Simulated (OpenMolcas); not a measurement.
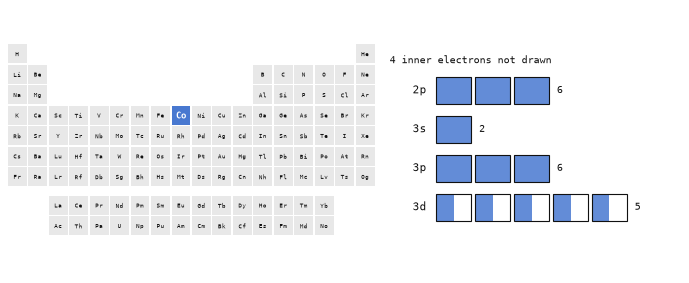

Fig. 1: Left, the place of cobalt in the periodic table; right, the outer shells of the leading configuration of the lowest level: a box for each of the 2l + 1 orbitals, shaded by the share of the shell that is filled, with the electron count at the right.

Co⁴⁺: multiconfigurational calculation

Co⁴⁺, among 5 point charges of −1.6 e at 1.97 Å, square pyramid (C4v), axial distortion 1.15, whose field is part of the energies. Computed at this level: state-averaged SS-CASPT2, IPEA shift 0.25, imaginary shift 0.1 hartree, closed shells 3s 3p correlated, active space 5 electrons in the shell 3d, basis ANO-RCC-VDZP, DKH2 scalar Hamiltonian, spin-orbit coupling by RASSI with atomic mean-field integrals (OpenMolcas).

**Input file**
```
&GATEWAY
Coord
1

Co 0.0 0.0 0.0
Basis=ANO-RCC-VDZP
Group=NoSym
NoMove
AngMom=0.0 0.0 0.0
AMFI
XField
5 Angstrom 0
1.970000 0.000000 0.000000 -1.600000
0.000000 1.970000 0.000000 -1.600000
-1.970000 0.000000 0.000000 -1.600000
0.000000 -1.970000 0.000000 -1.600000
0.000000 0.000000 2.265500 -1.600000
&SEWARD
&RASSCF
FileOrb=start.orb
Symmetry=1
Spin=6
nActEl=5 0 0
Inactive=9
Ras2=5
CIRoot=1 1 1
SDav=1
CIMx=300
Iter=120 100
PrWF=0.3
OrbListing=Nothing
MaxOrb=0
>>> COPY $Project.JobIph JOB001
&RASSCF
FileOrb=start.orb
Symmetry=1
Spin=4
nActEl=5 0 0
Inactive=9
Ras2=5
CIRoot=24 24 1
SDav=24
CIMx=300
Iter=120 100
PrWF=0.3
OrbListing=Nothing
MaxOrb=0
>>> COPY $Project.JobIph JOB002
&RASSCF
FileOrb=start.orb
Symmetry=1
Spin=2
nActEl=5 0 0
Inactive=9
Ras2=5
CIRoot=75 75 1
SDav=75
CIMx=300
Iter=120 100
PrWF=0.3
OrbListing=Nothing
MaxOrb=0
>>> COPY $Project.JobIph JOB003
&RASSI
NrOfJobIphs=3 1 24 75
1
1 2 3 4 5 6 7 8 9 10 11 12 13 14 15 16 17 18 19 20 21 22 23 24
1 2 3 4 5 6 7 8 9 10 11 12 13 14 15 16 17 18 19 20 21 22 23 24 25 26 27
28 29 30 31 32 33 34 35 36 37 38 39 40 41 42 43 44 45 46 47 48 49 50 51
52 53 54 55 56 57 58 59 60 61 62 63 64 65 66 67 68 69 70 71 72 73 74 75
IphNames
JOB001
JOB002
JOB003
EJob
SpinOrbit
DIPRint=1.0
SOCoupling=1000.0
Subsets=2
Property=9
'ANGMOM' 1 'ANGMOM' 2 'ANGMOM' 3 'MLTPL  1' 1 'MLTPL  1' 2 'MLTPL  1' 3
'AMFI' 1 'AMFI' 2 'AMFI' 3
SOProperty=3
'ANGMOM' 1 'ANGMOM' 2 'ANGMOM' 3
>>> COPY JOB001 $Project.JobIph
&CASPT2
Multistate=1 1
Frozen=5
IPEA=0.25
Imaginary=0.1
MaxIter=60
WThr=0.0 0.3 0.05
PrWF=0.5
NoMix
>>> COPY JOB002 $Project.JobIph
&CASPT2
Multistate=24 1 2 3 4 5 6 7 8 9 10 11 12 13 14 15 16 17 18 19 20 21 22
23 24
NoMult
Frozen=5
IPEA=0.25
Imaginary=0.1
MaxIter=60
WThr=0.0 0.3 0.05
PrWF=0.5
NoMix
>>> COPY JOB003 $Project.JobIph
&CASPT2
Multistate=75 1 2 3 4 5 6 7 8 9 10 11 12 13 14 15 16 17 18 19 20 21 22
23 24 25 26 27 28 29 30 31 32 33 34 35 36 37 38 39 40 41 42 43 44 45 46
47 48 49 50 51 52 53 54 55 56 57 58 59 60 61 62 63 64 65 66 67 68 69 70
71 72 73 74 75
NoMult
Frozen=5
IPEA=0.25
Imaginary=0.1
MaxIter=60
WThr=0.0 0.3 0.05
PrWF=0.5
NoMix
```

The file start.orb holds starting orbitals from an earlier step. A driver script formed the levels outside the program, from RASSI's spin-orbit matrix and the CASPT2 energies (for multi-state variants, the effective Hamiltonian), averaged over the components of each term or state. The log and the time are those of the CASPT2 step.

Hardware: 1 CPU thread, shared host.

Launched with:
```bash
OMP_NUM_THREADS=1 MOLCAS_MEM=1689 MOLCAS_PROJECT=a pymolcas a.inp > a.log  # once for each step of the input, in one work folder
```

**Log (extracts)**
```
--- CASPT2 ---
Orbital specifications:
      -----------------------

      Symmetry species                           1
                                                 a
      Frozen orbitals                            5
      Inactive orbitals                          4
      Active orbitals                            5
      Secondary orbitals                        20
      Deleted orbitals                           0
      Number of basis functions                 34
Type of calculation                        SS-CASPT2
      Fock operator                              state-specific
      IPEA shift                                 0.25
      Real shift                                 0.00
      Imaginary shift                            0.10
      The input orbitals will be transformed to quasi-canonical
Reference energy:       -1396.4110233792
      E2 (Non-variational):      -0.2483286521
      Shift correction:          -0.0000460352
      E2 (Variational):          -0.2483746872
      Total energy:           -1396.6593980664
      Residual norm:              0.0000002675
      Reference weight:           0.96895
      Contributions to the CASPT2 correlation energy
      Active & Virtual Only:         -0.0452045303
      One Inactive Excited:          -0.1311319812
      Two Inactive Excited:          -0.0719921406
::    CASPT2 Root  1     Total energy:  -1396.65939807
--- CASPT2 ---
Orbital specifications:
      -----------------------

      Symmetry species                           1
                                                 a
      Frozen orbitals                            5
      Inactive orbitals                          4
      Active orbitals                            5
      Secondary orbitals                        20
      Deleted orbitals                           0
      Number of basis functions                 34
Type of calculation                        SS-CASPT2
      Fock operator                              state-specific
      IPEA shift                                 0.25
      Real shift                                 0.00
      Imaginary shift                            0.10
      The input orbitals will be transformed to quasi-canonical
Reference energy:       -1396.2218151301
      E2 (Non-variational):      -0.2586671353
      Shift correction:          -0.0000522438
      E2 (Variational):          -0.2587193792
      Total energy:           -1396.4805345093
      Residual norm:              0.0000005517
      Reference weight:           0.96693
      Contributions to the CASPT2 correlation energy
      Active & Virtual Only:         -0.0480774067
      One Inactive Excited:          -0.1393576749
      Two Inactive Excited:          -0.0712320537
Reference energy:       -1396.2218151301
      E2 (Non-variational):      -0.2586671336
      Shift correction:          -0.0000522438
      E2 (Variational):          -0.2587193774
      Total energy:           -1396.4805345076
      Residual norm:              0.0000005517
      Reference weight:           0.96693
      Contributions to the CASPT2 correlation energy
      Active & Virtual Only:         -0.0480774042
      One Inactive Excited:          -0.1393576749
      Two Inactive Excited:          -0.0712320545
::    CASPT2 Root  1     Total energy:  -1396.48053451
::    CASPT2 Root  2     Total energy:  -1396.48053451
::    CASPT2 Root  3     Total energy:  -1396.47985280
::    CASPT2 Root  4     Total energy:  -1396.47871951
::    CASPT2 Root  5     Total energy:  -1396.47859089
::    CASPT2 Root  6     Total energy:  -1396.47859089
::    CASPT2 Root  7     Total energy:  -1396.47770470
::    CASPT2 Root  8     Total energy:  -1396.47752929
::    CASPT2 Root  9     Total energy:  -1396.47575174
::    CASPT2 Root 10     Total energy:  -1396.46456037
::    CASPT2 Root 11     Total energy:  -1396.46456037
::    CASPT2 Root 12     Total energy:  -1396.45495442
::    CASPT2 Root 13     Total energy:  -1396.44615883
::    CASPT2 Root 14     Total energy:  -1396.44458712
::    CASPT2 Root 15     Total energy:  -1396.43892360
::    CASPT2 Root 16     Total energy:  -1396.43626334
::    CASPT2 Root 17     Total energy:  -1396.43626334
::    CASPT2 Root 18     Total energy:  -1396.36270670
::    CASPT2 Root 19     Total energy:  -1396.36026498
::    CASPT2 Root 20     Total energy:  -1396.36026498
::    CASPT2 Root 21     Total energy:  -1396.35869709
::    CASPT2 Root 22     Total energy:  -1396.35545461
::    CASPT2 Root 23     Total energy:  -1396.35545461
::    CASPT2 Root 24     Total energy:  -1396.35231525
--- CASPT2 ---
Orbital specifications:
      -----------------------

      Symmetry species                           1
                                                 a
      Frozen orbitals                            5
      Inactive orbitals                          4
      Active orbitals                            5
      Secondary orbitals                        20
      Deleted orbitals                           0
      Number of basis functions                 34
Type of calculation                        SS-CASPT2
      Fock operator                              state-specific
      IPEA shift                                 0.25
      Real shift                                 0.00
      Imaginary shift                            0.10
      The input orbitals will be transformed to quasi-canonical
Reference energy:       -1396.1399470365
      E2 (Non-variational):      -0.2562656886
      Shift correction:          -0.0000505440
      E2 (Variational):          -0.2563162326
      Total energy:           -1396.3962632691
      Residual norm:              0.0000002740
      Reference weight:           0.96755
      Contributions to the CASPT2 correlation energy
      Active & Virtual Only:         -0.0451449507
      One Inactive Excited:          -0.1475293680
      Two Inactive Excited:          -0.0635913699
Reference energy:       -1396.1395249495
      E2 (Non-variational):      -0.2563794012
      Shift correction:          -0.0000507745
      E2 (Variational):          -0.2564301756
      Total energy:           -1396.3959551252
      Residual norm:              0.0000003047
      Reference weight:           0.96749
      Contributions to the CASPT2 correlation energy
      Active & Virtual Only:         -0.0451201546
      One Inactive Excited:          -0.1477373026
      Two Inactive Excited:          -0.0635219440
::    CASPT2 Root  1     Total energy:  -1396.39626327
::    CASPT2 Root  2     Total energy:  -1396.39595513
::    CASPT2 Root  3     Total energy:  -1396.39595512
::    CASPT2 Root  4     Total energy:  -1396.39501322
::    CASPT2 Root  5     Total energy:  -1396.39499679
::    CASPT2 Root  6     Total energy:  -1396.39481111
::    CASPT2 Root  7     Total energy:  -1396.39505726
::    CASPT2 Root  8     Total energy:  -1396.39505726
::    CASPT2 Root  9     Total energy:  -1396.39382476
::    CASPT2 Root 10     Total energy:  -1396.39469166
::    CASPT2 Root 11     Total energy:  -1396.39436915
::    CASPT2 Root 12     Total energy:  -1396.39376620
::    CASPT2 Root 13     Total energy:  -1396.39376620
::    CASPT2 Root 14     Total energy:  -1396.38353305
::    CASPT2 Root 15     Total energy:  -1396.37954196
::    CASPT2 Root 16     Total energy:  -1396.37954196
::    CASPT2 Root 17     Total energy:  -1396.37751170
::    CASPT2 Root 18     Total energy:  -1396.37986949
::    CASPT2 Root 19     Total energy:  -1396.36999013
::    CASPT2 Root 20     Total energy:  -1396.37053781
::    CASPT2 Root 21     Total energy:  -1396.37053780
::    CASPT2 Root 22     Total energy:  -1396.36992692
::    CASPT2 Root 23     Total energy:  -1396.36992692
::    CASPT2 Root 24     Total energy:  -1396.36623440
::    CASPT2 Root 25     Total energy:  -1396.35961932
::    CASPT2 Root 26     Total energy:  -1396.35205054
::    CASPT2 Root 27     Total energy:  -1396.35185285
::    CASPT2 Root 28     Total energy:  -1396.35185285
::    CASPT2 Root 29     Total energy:  -1396.35067398
::    CASPT2 Root 30     Total energy:  -1396.35014588
```

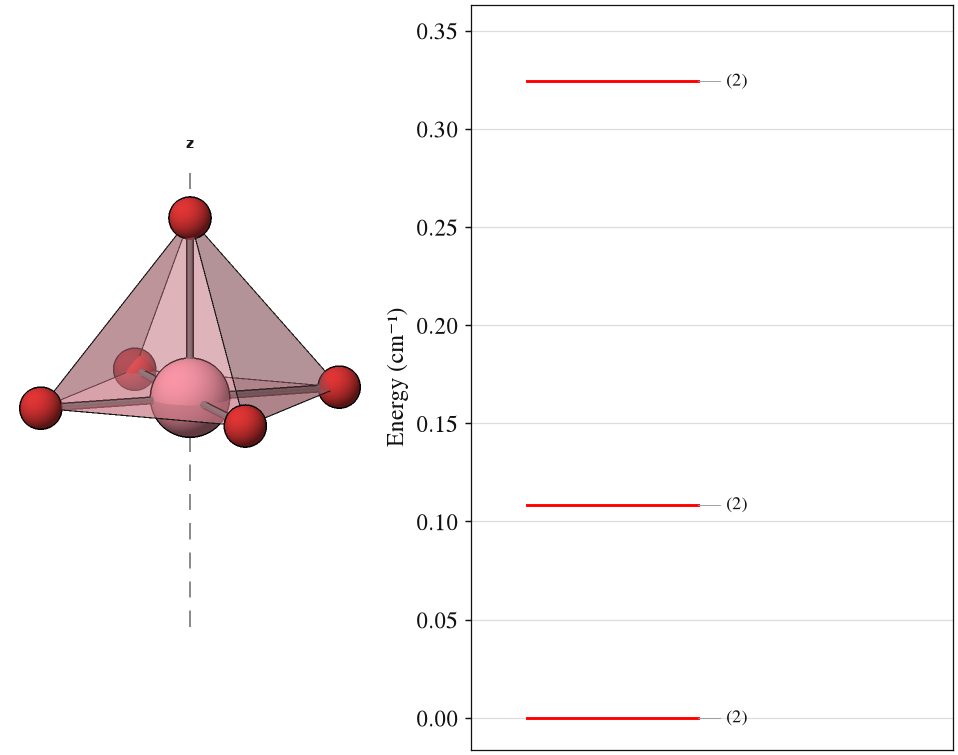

Fig. 2: Co⁴⁺ (3d⁵) among 5 point charges of −1.6 e at 1.97 Å, arranged as: square pyramid (C4v), axial distortion 1.15, with its levels. Labels give the representation in O, Td, D4 or D3 as the site allows (double group for half-integer spin) where it could be assigned and, in brackets, the degeneracy; spin-free states, where drawn, share the zero of the spin-orbit levels. The ground level is a Kramers doublet, 100 % from states of spin multiplicity 6. Its principal g values are 2.00, 6.01 and 6.01, easy-plane. The next level lies at 0.11 cm⁻¹.

**Results in brief**

| quantity | value |
| --- | --- |
| outcome | converged |
| energy of the lowest spin-free term | −1396.65940 hartree |
| energy of the lowest spin-orbit level | −1396.65965 hartree |
| CASPT2 correlation energy | −0.2484 hartree |
| largest spread among components of a term | 0.0 cm⁻¹ |
| lowest reference weight | 0.960 |
| wall time | 9 s |

**Notes**

To bear in mind: point charges lack covalency, field too small at true ligand charges; small active space favours high spin, ground spin may be wrong.
